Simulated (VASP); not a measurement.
# Gd₂CCl₂: electron bands, by element

Gd₂CCl₂, trigonal, space group P3̄m1 (No. 164), a = 3.763 Å and c = 9.459 Å. A PBEsol calculation with spin–orbit coupling by VASP (5 × 5 × 2 k-points). The size of the dots shows how much of each state lies on each element, as shares of the weight projected on atoms.

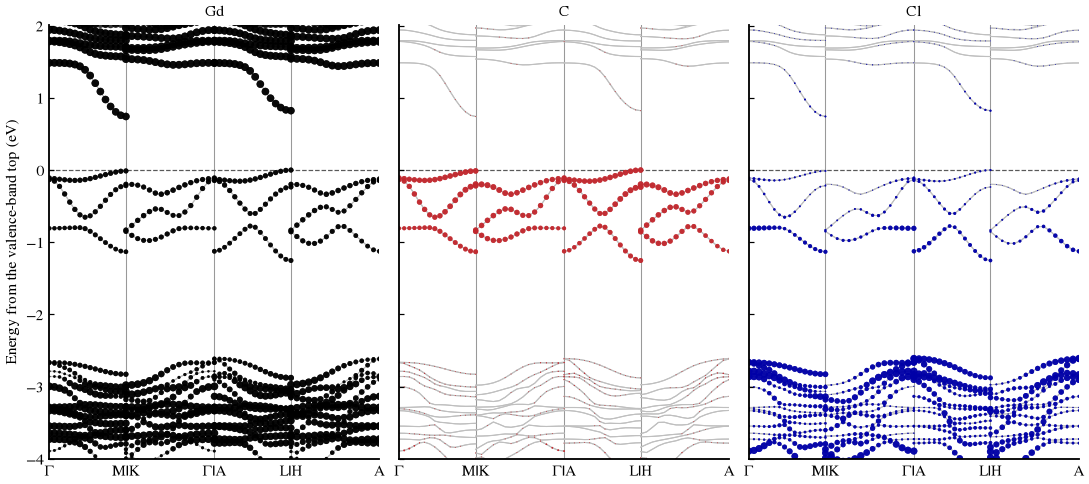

At the valence-band top, at L, 50 % of the weight lies on C, 43 % on Gd and 7 % on Cl. At the conduction-band bottom, at M, 93 % of the weight lies on Gd, 6 % on Cl and 1 % on C. On the lines shown, the highest filled state is at L, the lowest empty one at M. That makes an indirect gap of 0.74 eV. Vertical transitions start at 0.75 eV, at M. Gaps from PBEsol tend to fall short of measured ones, often by a third or more.

Measured cost: 12 min on 8 MPI ranks of Intel Xeon 6975P-C (Granite Rapids), shared host (VASP, SCF and bands, PBEsol, spin-orbit, Gd2CCl2, 5 atoms, k-mesh 5×5×2, cutoff 520 eV).
